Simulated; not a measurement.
## Run report: EuGdAl₄Si₄, geometry relaxation (part 1 of 3)

The run: geometry relaxation of EuGdAl₄Si₄ (20 atoms in the cell). Method and program: DFT PBEsol, scalar-relativistic, plane waves, PAW, spin-polarised.

The structure derives from an entry of the Crystallography Open Database. It belongs to a series of runs on one base structure; here: 2 Eu, 2 Gd on the 4 sites of Eu, cell and atoms relaxed. Figures and captions count atoms from 1; the log counts them from 0 in places.

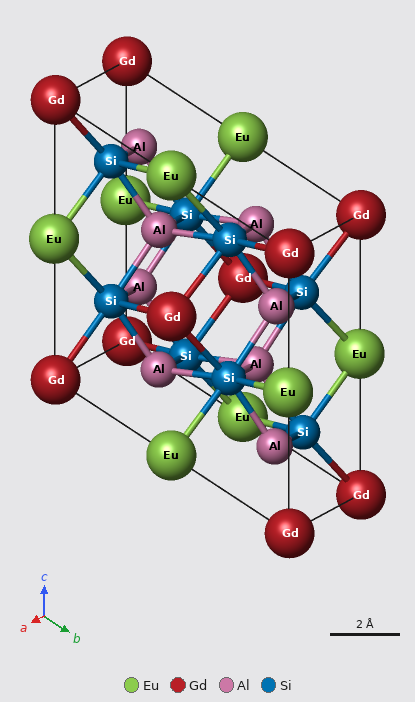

*The starting structure (ball-and-stick view of the cell of the calculation, seen slightly off an axis). An atom can appear more than once, as a periodic image.*

Near neighbours in the periodic cell (some may lie outside the picture): Eu has 6 Si at 2.95 to 3.03 Å; Gd has 6 Si at 2.93 to 3.00 Å; Al has 4 Si at 2.46 to 2.54 Å; Si has 4 Al at 2.46 to 2.52 Å, 1 Eu at 2.96 to 3.02 Å and 2 Gd at 2.95 to 3.00 Å; Si has 4 Al at 2.46 to 2.54 Å, 2 Eu at 2.95 to 3.03 Å and 1 Gd at 2.93 to 2.99 Å.

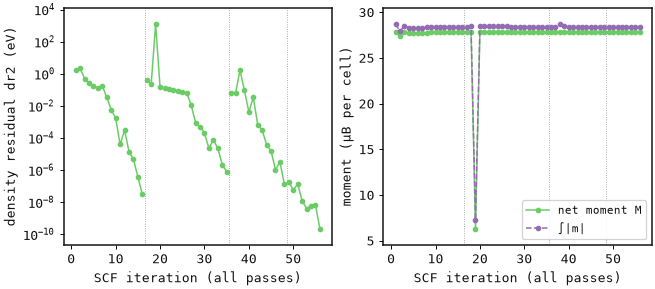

*Convergence of the self-consistent field: density residual dr2 and magnetic moment against the SCF iteration. The dotted lines part the SCF passes of the relaxation: geometry steps, rejected trials and re-solves on a re-selected basis.*

The passes take 16, 19, 13 and 8 iterations. The net moment starts and ends at 27.9 μB per cell, with excursions between 6.3 and 27.9 on the way.

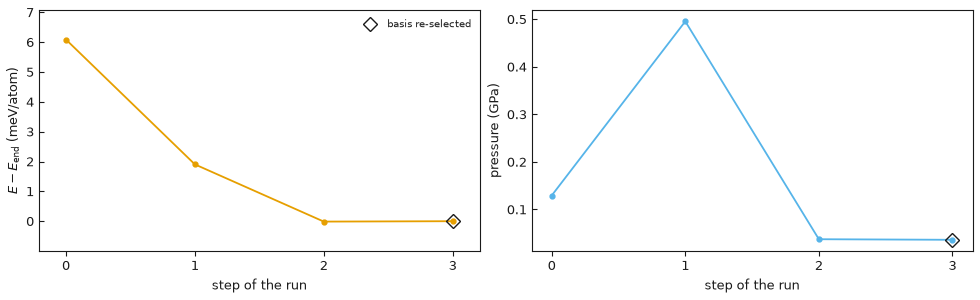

*Progress of the relaxation, step by step (the first geometry is step 0 here and step 1 in the log).*

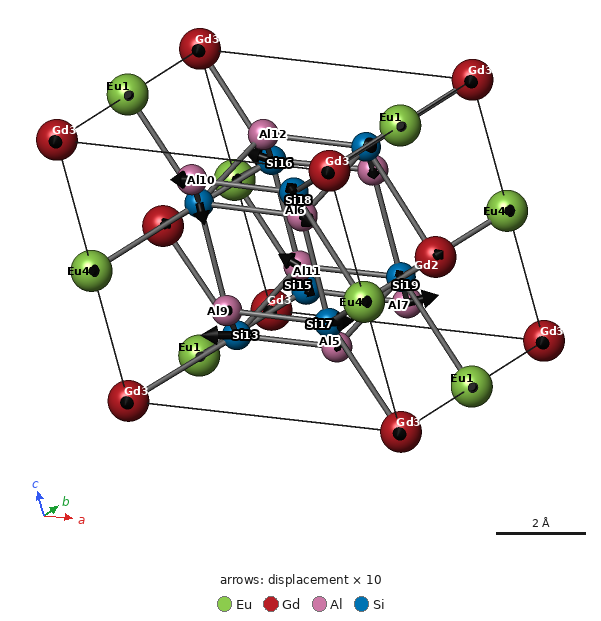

*The starting structure with the displacements (without the part carried along by the change of the cell) as black arrows, magnified 10 times (ball-and-stick view of the cell of the calculation, seen slightly off an axis).*

Si13 moves most relative to the cell: 0.084 Å. By element the largest moves are Si 0.084 Å, Al 0.075 Å, Gd 0.033 Å, Eu 0.026 Å. The volume changes by −0.3 %, with a 6.712 → 6.686 Å (−0.4 %), b 8.338 → 8.342 Å (0.0 %), c 8.338 → 8.344 Å (+0.1 %). Among the contacts that change: Al5–Si13 2.475 → 2.550 Å, Gd2–Si16 3.003 → 2.944 Å, Eu1–Si20 3.022 → 2.964 Å, Al11–Si13 2.458 → 2.509 Å. Among the angles that change: Si13–Gd2–Si16 87.4° → 90.2°, Si17–Al6–Si18 111.0° → 113.7°, Si13–Gd3–Si17 92.4° → 89.8°. Over 2 geometry steps the energy falls by 6.1 meV per atom. Largest force component: 0.56 eV/Å at the start, 0.019 eV/Å at the end. The pressure goes from 0.13 to 0.04 GPa. A last SCF at the same geometry on a re-selected plane-wave basis shifts the energy by +0.0 meV per atom. (Atoms are counted from 1 in the order of the input.)

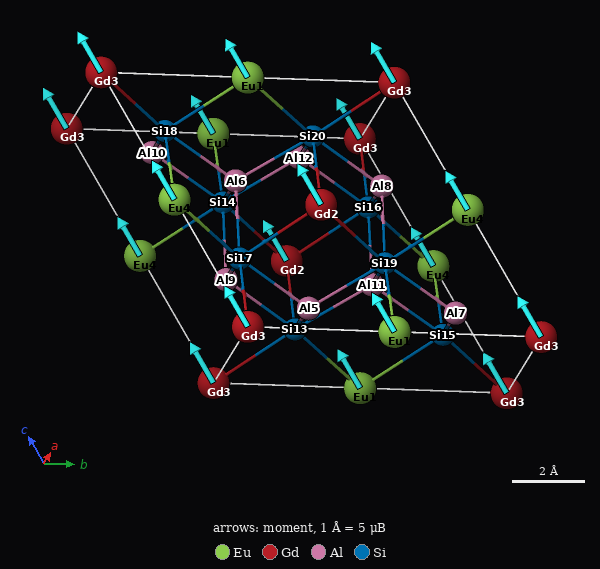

*Magnetic moments of the sites as teal arrows (ball-and-stick view of the cell of the calculation, seen at an oblique angle; atoms are numbered from 1 in the order of the input); small moments hardly show. The run is collinear, so the axis drawn is arbitrary.*

Site moments: Gd2, Gd3 (6.95 μB); Eu1, Eu4 (6.63 μB). They are counted near the atoms and needn't add up to the moment of the cell.

The input that produced these results follows, with the program's output.

### Input
```yaml
crystal:
  lattice:
    - [0.0, 0.0, 6.7116296056]
    - [-8.337543906, 5.8e-09, 0.0]
    - [4.168771948, -7.2205248307, 0.0]
  atoms:
    - { symbol: Eu, position: [-0.0002227971, 0.4978121628, 0.0009807857], spin: 6.0 }
    - { symbol: Gd, position: [-0.002894575, 0.4978814072, 0.4969206047], spin: 7.0 }
    - { symbol: Gd, position: [-0.0006080377, 1.0030811804, -0.0002285622], spin: 7.0 }
    - { symbol: Eu, position: [-0.0014514982, 0.9964738155, 0.4999947192], spin: 6.0 }
    - { symbol: Al, position: [0.6346808612, 0.3327277849, 0.1672314721] }
    - { symbol: Al, position: [0.6373719976, 0.3355957008, 0.6680485735] }
    - { symbol: Al, position: [0.6332921564, 0.8271142388, 0.1635711373] }
    - { symbol: Al, position: [0.6348939364, 0.8351683227, 0.6689068376] }
    - { symbol: Al, position: [0.3628796283, 0.1641170171, 0.332662183] }
    - { symbol: Al, position: [0.36523447, 0.1658463081, 0.8338086886] }
    - { symbol: Al, position: [0.364936606, 0.6638697036, 0.3297655743] }
    - { symbol: Al, position: [0.3649700159, 0.6657433017, 0.8324840427] }
    - { symbol: Si, position: [0.265881872, 0.3361237638, 0.1668229693] }
    - { symbol: Si, position: [0.2594804829, 0.3383534979, 0.6713734963] }
    - { symbol: Si, position: [0.2589882884, 0.8340281866, 0.1661971431] }
    - { symbol: Si, position: [0.264770097, 0.8310738371, 0.6647701433] }
    - { symbol: Si, position: [0.7384058858, 0.1615896992, 0.3315843397] }
    - { symbol: Si, position: [0.7412611119, 0.1615901633, 0.8317547443] }
    - { symbol: Si, position: [0.7396384701, 0.6633581661, 0.3318851794] }
    - { symbol: Si, position: [0.740026958, 0.6677121321, 0.8290079124] }
basis:
  ecutwfc: 420
kpoints:
  mp_grid: { grid: [4, 3, 3] }
hamiltonian:
  xc: pbesol
scf:
  occupations: { method: gaussian, width: 0.05 }
  lower_state_search: "off"
output:
  forces: true
  stress: true
  eigenvalues: true
  populations: true
  hubbard: { sites: [{ species: Eu, l: f }, { species: Gd, l: f }] }
magnetization:
  spin_polarized: true
relax:
  adjacent_minimum: "off"
  f_tol: 0.03
  max_steps: 45
  cell: { stress_tol: 0.2 }
checkpoint:
  read: start.run
  write: ck
  compress: false
  write_wavefunctions: false
  write_every: 100000
```

Launched with:
```bash
dft run input.yaml --threads 8 --pin off --max-ram 14336MiB --backend cpu --events-out ev --progress --plain --runs-dir out
```

### Output
```
Eu: projections on atomic orbitals take those of the free atom [Kr 4d10] 4f7 5s2 5p6 5d0 6s2, of charge +0.00 (hamiltonian.pseudopotentials.projection_atoms); the dataset's partial waves leave at most 1.0e-3 of an orbital's norm unspanned inside its sphere
Gd: projections on atomic orbitals take those of the free atom [Kr 4d10] 4f7 5s2 5p6 5d1 6s2, of charge +0.00 (hamiltonian.pseudopotentials.projection_atoms); the dataset's partial waves leave at most 2.5e-4 of an orbital's norm unspanned inside its sphere
Engine: dft, x86_64-unknown-linux-gnu
Pseudopotentials: kind: paw
Pseudopotential: Eu, paw, valence charge 17, recommended cutoff 420 eV (normal), Eu.paw
Pseudopotential: Gd, paw, valence charge 18, recommended cutoff 420 eV (normal), Gd.paw
Pseudopotential: Al, paw, valence charge 3, recommended cutoff 420 eV (normal), Al.paw
Pseudopotential: Si, paw, valence charge 4, recommended cutoff 420 eV (normal), Si.paw
Functional definition: PBEsol
  exchange = pbesol_x
  correlation = pbesol_c
Crystal: 20 atoms, lattice volume = 404.050 Å³
Basis set: ecut = 420 eV, 7859 PW (Γ), exchange–correlation on 90×120×120 points (8 copies of the dense FFT grid, shifted against one another)
Bands: 96, of which v1, the nominal top of the filled ones, is band 63 counted from 1 (62 counted from 0)
Symmetry: 1 space group operations
Space group: P1 (ITA 1), of the structure as read, at distance tolerance 7.4e-5 Å
Magnetic group: BNS 1.1 (UNI 1), of the structure as read, at distance tolerance 7.4e-5 Å
k-points: 19 of 36 (time reversal used)
Non-local potential: Eu, projectors of the file, l = 0: 3, l = 1: 2, l = 2: 2, l = 3: 3
Non-local potential: Gd, projectors of the file, l = 0: 3, l = 1: 2, l = 2: 2, l = 3: 3
Non-local potential: Al, projectors of the file, l = 0: 2, l = 1: 2, l = 2: 1
Non-local potential: Si, projectors of the file, l = 0: 2, l = 1: 2, l = 2: 2
PAW form: soft (Blöchl's): semilocal exchange-correlation on the pseudo side does not see the compensation charge
PAW frozen core: Eu, regenerated for the run's functional, and the local potential with it (the file was generated under x = pbe(κ = 0.804, μ = 0.2195149727645171), c = pbe(β = 0.06672455060314922))
PAW frozen core: Gd, regenerated for the run's functional, and the local potential with it (the file was generated under x = pbe(κ = 0.804, μ = 0.2195149727645171), c = pbe(β = 0.06672455060314922))
PAW frozen core: Al, regenerated for the run's functional, and the local potential with it (the file was generated under x = pbe(κ = 0.804, μ = 0.2195149727645171), c = pbe(β = 0.06672455060314922))
PAW frozen core: Si, regenerated for the run's functional, and the local potential with it (the file was generated under x = pbe(κ = 0.804, μ = 0.2195149727645171), c = pbe(β = 0.06672455060314922))
PAW one-centre angular grid: Eu, 590 points (default); XC on 64 Gauss nodes
PAW one-centre angular grid: Gd, 590 points (default); XC on 64 Gauss nodes
PAW one-centre angular grid: Al, 110 points (default); XC on 64 Gauss nodes
PAW one-centre angular grid: Si, 110 points (default); XC on 64 Gauss nodes
Initial density: read from a saved state, or passed on in memory by an earlier SCF of this step, an earlier step, the calling program or the single point that the run made first
Stability of the state it starts from, as read at its close in the collinear treatment: not read negative (Ritz values of 1 − χ₀K, real part plus size of imaginary part, from 0.72 to 1.7, by its mixing steps under no symmetry); its run was given moments
Starting moments: Σ|m| = 26 μB on 4 of 20 sites; this step starts from the density that it was given
Initial wavefunctions: pseudopotential atomic-orbital guess
Functional: x = pbesol(κ = 0.804, μ = 0.12345679012345678), c = pbesol(β = 0.046)
iter 1 solved again at ethr=1.43e-3 eV; its pass at ethr=3.10e-3 eV (dr2=1.80e0 eV) is discarded
SCF iter   1: F=—  HF=-44961.414971 eV  |F-HF|=—  |Δ(HF+E_count)|=         —  Δρ=1.47e-2 (↑1.47e-2 ↓5.98e-3)  dr2=1.70e0  dr2_m=2.26e-1  M=27.886 μB ∫|m|=28.715 μB  β_m=0.30  ethr=1.43e-3  ⟨swp⟩=1.5  Hψ=20943  notcnv=0
preconditioner: auto → Kerker (q_TF=auto, 2.247 Å⁻¹)  [metal: Δε(μ)=0.021 eV  Ē_g=6.821 eV  σ=0.050 eV  W_gap=0.23  n_scr=70 (ndim 8)  ℏωp=18.5 eV  f_vac=0.000  D(μ)=2.19/eV (n_scr^D=8)]
spin=Collinear: Kerker preconditioning applied to the charge; magnetization (m = ρ↑ − ρ↓) channel mixes plain (no charge-response kernel on spin).
SCF iter   2: F=—  HF=-44961.365617 eV  |F-HF|=—  |Δ(HF+E_count)|=   4.94e-2  Δρ=2.14e-2 (↑2.14e-2 ↓3.54e-3)  dr2=2.19e0  dr2_m=4.23e-1  M=27.362 μB ∫|m|=27.919 μB  β_m=0.17  ethr=1.35e-3  ⟨swp⟩=2.8  Hψ=7537  notcnv=0  defer=301
SCF iter   3: F=—  HF=-44961.281135 eV  |F-HF|=—  |Δ(HF+E_count)|=   8.45e-2  Δρ=5.34e-3 (↑5.34e-3 ↓3.92e-3)  dr2=4.91e-1  dr2_m=3.68e-2  M=27.853 μB ∫|m|=28.520 μB  β_m=0.09  ethr=1.35e-3  ⟨swp⟩=2.1  Hψ=4229  notcnv=0  defer=410
SCF iter   4: F=—  HF=-44961.260241 eV  |F-HF|=—  |Δ(HF+E_count)|=   2.09e-2  Δρ=5.44e-3 (↑5.44e-3 ↓2.55e-3)  dr2=2.60e-1  dr2_m=2.95e-2  M=27.698 μB ∫|m|=28.309 μB  β_m=0.40  ethr=3.90e-4  ⟨swp⟩=2.1  Hψ=3881  notcnv=0  defer=557
SCF iter   5: F=—  HF=-44961.236250 eV  |F-HF|=—  |Δ(HF+E_count)|=   2.40e-2  Δρ=6.06e-3 (↑6.06e-3 ↓1.24e-3)  dr2=1.86e-1  dr2_m=3.42e-2  M=27.700 μB ∫|m|=28.268 μB  β_m=0.54  ethr=2.06e-4  ⟨swp⟩=2.0  Hψ=4164  notcnv=0  defer=580
SCF iter   6: F=—  HF=-44961.228220 eV  |F-HF|=—  |Δ(HF+E_count)|=   8.03e-3  Δρ=5.23e-3 (↑5.23e-3 ↓3.51e-4)  dr2=1.25e-1  dr2_m=2.51e-2  M=27.743 μB ∫|m|=28.303 μB  β_m=0.50  ethr=1.48e-4  ⟨swp⟩=1.9  Hψ=3637  notcnv=0  defer=580
SCF iter   7: F=—  HF=-44961.228480 eV  |F-HF|=—  |Δ(HF+E_count)|=   2.60e-4  Δρ=5.93e-3 (↑5.93e-3 ↓5.82e-4)  dr2=1.72e-1  dr2_m=3.26e-2  M=27.744 μB ∫|m|=28.302 μB  β_m=0.32  ethr=9.91e-5  ⟨swp⟩=2.0  Hψ=3915  notcnv=0  defer=580
SCF iter   8: F=—  HF=-44961.223769 eV  |F-HF|=—  |Δ(HF+E_count)|=   4.71e-3  Δρ=2.48e-3 (↑2.48e-3 ↓5.80e-4)  dr2=3.37e-2  dr2_m=5.75e-3  M=27.787 μB ∫|m|=28.345 μB  β_m=0.34  ethr=9.91e-5  ⟨swp⟩=1.9  Hψ=3375  notcnv=0  defer=580
SCF iter   9: F=—  HF=-44961.222384 eV  |F-HF|=—  |Δ(HF+E_count)|=   1.38e-3  Δρ=1.15e-3 (↑1.15e-3 ↓1.58e-4)  dr2=5.54e-3  dr2_m=1.32e-3  M=27.863 μB ∫|m|=28.431 μB  β_m=0.67  ethr=2.68e-5  ⟨swp⟩=2.0  Hψ=3859  notcnv=0  defer=580
SCF iter  10: F=—  HF=-44961.222224 eV  |F-HF|=—  |Δ(HF+E_count)|=   1.60e-4  Δρ=6.13e-4 (↑6.13e-4 ↓8.15e-5)  dr2=1.75e-3  dr2_m=3.53e-4  M=27.855 μB ∫|m|=28.422 μB  β_m=0.81  ethr=4.40e-6  ⟨swp⟩=1.0  Hψ=3587  notcnv=0  defer=582
SCF iter  11: F=—  HF=-44961.222131 eV  |F-HF|=—  |Δ(HF+E_count)|=   9.29e-5  Δρ=5.10e-5 (↑4.40e-5 ↓5.10e-5)  dr2=3.93e-5  dr2_m=2.27e-6  M=27.844 μB ∫|m|=28.411 μB  β_m=0.90  ethr=1.39e-6  ⟨swp⟩=1.5  Hψ=3252  notcnv=0  defer=582
SCF iter  12: F=—  HF=-44961.221906 eV  |F-HF|=—  |Δ(HF+E_count)|=   2.26e-4  Δρ=1.76e-4 (↑1.76e-4 ↓1.37e-4)  dr2=3.06e-4  dr2_m=3.51e-5  M=27.840 μB ∫|m|=28.407 μB  β_m=0.90  ethr=3.12e-8  ⟨swp⟩=2.0  Hψ=5810  notcnv=0  defer=584
SCF iter  13: F=—  HF=-44961.221863 eV  |F-HF|=—  |Δ(HF+E_count)|=   4.28e-5  Δρ=5.49e-5 (↑5.49e-5 ↓8.81e-6)  dr2=1.43e-5  dr2_m=2.78e-6  M=27.842 μB ∫|m|=28.409 μB  β_m=0.90  ethr=3.12e-8  ⟨swp⟩=2.0  Hψ=5462  notcnv=0  defer=584
SCF iter  14: F=—  HF=-44961.221863 eV  |F-HF|=—  |Δ(HF+E_count)|=   3.83e-7  Δρ=2.27e-5 (↑2.27e-5 ↓1.50e-5)  dr2=4.75e-6  dr2_m=5.38e-7  M=27.843 μB ∫|m|=28.409 μB  β_m=0.69  ethr=1.14e-8  ⟨swp⟩=1.4  Hψ=3246  notcnv=0  defer=584
SCF iter  15: F=—  HF=-44961.221862 eV  |F-HF|=—  |Δ(HF+E_count)|=   4.37e-7  Δρ=8.36e-6 (↑8.36e-6 ↓2.61e-6)  dr2=3.74e-7  dr2_m=6.85e-8  M=27.843 μB ∫|m|=28.410 μB  β_m=0.71  ethr=3.77e-9  ⟨swp⟩=1.5  Hψ=3656  notcnv=0  defer=584
SCF iter  16: F=-44961.221862 eV  HF=-44961.221862 eV  |F-HF|=2.86e-8  |Δ(HF+E_count)|=   8.47e-9  Δρ=2.41e-6 (↑2.41e-6 ↓5.69e-7)  dr2=3.12e-8  dr2_m=5.26e-9  M=27.843 μB ∫|m|=28.410 μB  ethr=7.94e-11  ⟨swp⟩=13.4  Hψ=20722  notcnv=0
SCF 1 converged in 16 iterations: F = -44961.221862 eV  dr2 = 3.12e-8
  greatest PAW one-centre occupation: 1.000 electrons in one spin orbital (limit 2), on the Eu atom at site 0 (counted from 0), in its partial waves of l = 0
relax step   1: F+E_penalty+E_count = -44961.22186228 eV  Δ(F+E_penalty+E_count) = +0.000e0 eV  max|allowed force component| = 5.571e-1 eV/Å  Δτ_max = 0.0000 Å  P = +0.129 GPa  Ω = 404.050 Å³  (16 SCF iters, dr2 threshold 1.00e-7 eV, accepted)
Crystal: 20 atoms, lattice volume = 400.268 Å³
Basis set: ecut = 420 eV, 7787 PW (Γ), exchange–correlation on 90×120×120 points (8 copies of the dense FFT grid, shifted against one another)
Initial density: handed on by an earlier stage of this run
Initial wavefunctions: those handed on with the density
iter 1 solved again at ethr=3.11e-4 eV; its pass at ethr=3.10e-3 eV (dr2=3.92e-1 eV) is discarded
```

The PBEsol cell relaxation behind this (20 atoms in its input) took 59 s on 8 threads of AMD EPYC 9R45 (Zen 5), with a peak memory of 2.5 GiB. The host was shared, so the time is rough. The program was a development build.
